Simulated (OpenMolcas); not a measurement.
Run report: Cu²⁺, multiconfigurational calculation

- system: Cu²⁺, among 6 point charges of −1.5 e at 1.5 Å, octahedron (Oh), whose field is part of the energies.
- method: state-averaged SS-CASPT2, IPEA shift 0.25, imaginary shift 0.1 hartree, closed shells 3s 3p correlated, active space 9 electrons in the shell 3d, basis ANO-RCC-VDZP, DKH2 scalar Hamiltonian, spin-orbit coupling by RASSI with atomic mean-field integrals (OpenMolcas)

## Output (extracts)
```
--- CASPT2 ---
Orbital specifications:
      -----------------------

      Symmetry species                           1   2
                                                ag  au
      Frozen orbitals                            2   3
      Inactive orbitals                          1   3
      Active orbitals                            5   0
      Secondary orbitals                         7  13
      Deleted orbitals                           0   0
      Number of basis functions                 15  19
Type of calculation                        SS-CASPT2
      Fock operator                              state-specific
      IPEA shift                                 0.25
      Real shift                                 0.00
      Imaginary shift                            0.10
      The input orbitals will be transformed to quasi-canonical
Reference energy:       -1658.6330767662
      E2 (Non-variational):      -0.5378764261
      Shift correction:          -0.0001386338
      E2 (Variational):          -0.5380150599
      Total energy:           -1659.1710918261
      Residual norm:              0.0000002953
      Reference weight:           0.92844
      Contributions to the CASPT2 correlation energy
      Active & Virtual Only:         -0.3106215470
      One Inactive Excited:          -0.1772819954
      Two Inactive Excited:          -0.0499728837
Reference energy:       -1658.6330767662
      E2 (Non-variational):      -0.5378778364
      Shift correction:          -0.0001387196
      E2 (Variational):          -0.5380165560
      Total energy:           -1659.1710933221
      Residual norm:              0.0000007243
      Reference weight:           0.92844
      Contributions to the CASPT2 correlation energy
      Active & Virtual Only:         -0.3106225597
      One Inactive Excited:          -0.1772823444
      Two Inactive Excited:          -0.0499729323
::    CASPT2 Root  1     Total energy:  -1659.17109183
::    CASPT2 Root  2     Total energy:  -1659.17109332
::    CASPT2 Root  3     Total energy:  -1659.12453160
::    CASPT2 Root  4     Total energy:  -1659.12453160
::    CASPT2 Root  5     Total energy:  -1659.12453127
```

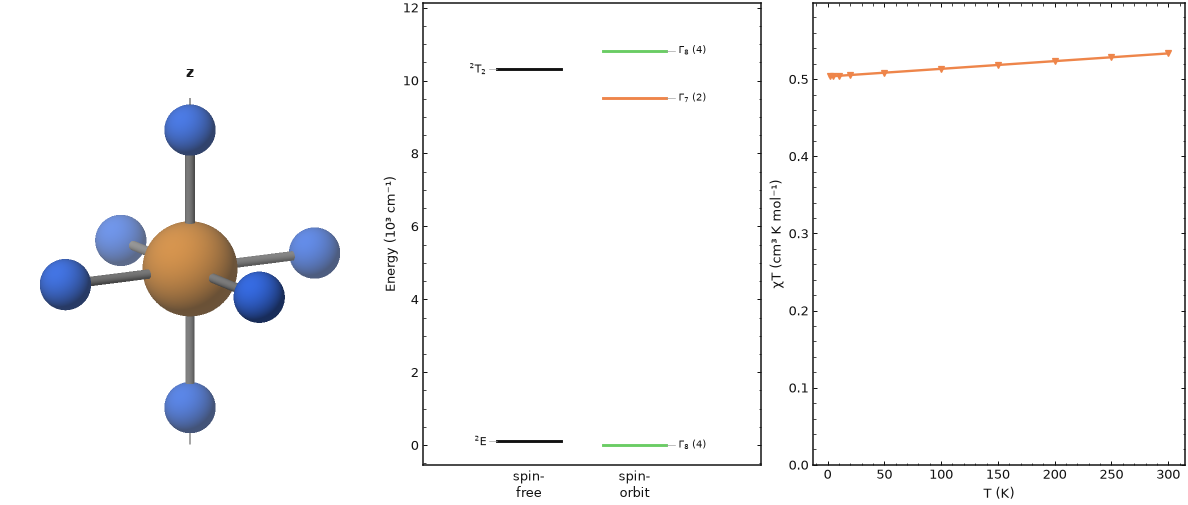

*Cu²⁺ (3d⁹) among 6 point charges of −1.5 e at 1.5 Å, arranged as: octahedron (Oh), with its levels and susceptibility. Labels give the representation in O, Td, D4 or D3 as the site allows (double group for half-integer spin) where it could be assigned and, in brackets, the degeneracy; spin-free states, where drawn, share the zero of the spin-orbit levels. Powder susceptibility by Van Vleck's formula.*

The ground level is Γ₈, 4-fold degenerate, 100 % from states of spin multiplicity 2. The next level lies at 9,520 cm⁻¹ (Γ₇). The lowest spin-free state is ²E, from the free-ion D term; of the same spin there follows at 10,200 cm⁻¹ (²T₂) above it. A ligand-field fit to the spin-free states gives |10Dq| = 10,200 cm⁻¹. χT is 0.504 cm³ K mol⁻¹ at 2 K and 0.533 at 300 K, an effective moment of 2.07 μB.

## Input file
```
&GATEWAY
Coord
1

Cu 0.0 0.0 0.0
Basis=ANO-RCC-VDZP
Group=XYZ
NoMove
AngMom=0.0 0.0 0.0
AMFI
XField
3 Angstrom 0
1.500000 0.000000 0.000000 -1.500000
0.000000 1.500000 0.000000 -1.500000
0.000000 0.000000 1.500000 -1.500000
&SEWARD
&RASSCF
FileOrb=start.orb
Symmetry=1
Spin=2
nActEl=9 0 0
Inactive=3 6
Ras2=5 0
CIRoot=5 5 1
SDav=5
CIMx=300
Iter=120 100
PrWF=0.3
OrbListing=Nothing
MaxOrb=0
>>> COPY $Project.JobIph JOB001
&RASSI
NrOfJobIphs=1 5
1 2 3 4 5
IphNames
JOB001
EJob
SpinOrbit
DIPRint=1.0
SOCoupling=1000.0
Subsets=2
Property=9
'ANGMOM' 1 'ANGMOM' 2 'ANGMOM' 3 'MLTPL  1' 1 'MLTPL  1' 2 'MLTPL  1' 3
'AMFI' 1 'AMFI' 2 'AMFI' 3
SOProperty=3
'ANGMOM' 1 'ANGMOM' 2 'ANGMOM' 3
>>> COPY JOB001 $Project.JobIph
&CASPT2
Multistate=5 1 2 3 4 5
NoMult
Frozen=2 3
IPEA=0.25
Imaginary=0.1
MaxIter=60
WThr=0.0 0.3 0.05
PrWF=0.5
NoMix
```

The file start.orb holds starting orbitals from an earlier step. A driver script formed the levels outside the program, from RASSI's spin-orbit matrix and the CASPT2 energies (for multi-state variants, the effective Hamiltonian), averaged over the components of each term or state. The log and the time are those of the CASPT2 step.

## Results in brief

| quantity | value |
| --- | --- |
| outcome | converged |
| energy of the lowest spin-free term | −1659.17109 hartree |
| energy of the lowest spin-orbit level | −1659.17155 hartree |
| CASPT2 correlation energy | −0.5380 hartree |
| largest spread among components of a term | 0.3 cm⁻¹ |
| lowest reference weight | 0.928 |
| hardware | 1 CPU thread, shared host |

## Notes

To bear in mind: orbital doublet at a regular site, Jahn-Teller distortion not allowed for; point charges lack covalency, field too small at true ligand charges.

Run time: the OpenMolcas run behind this took 0.36 s (wall time) on one thread (processor not recorded).
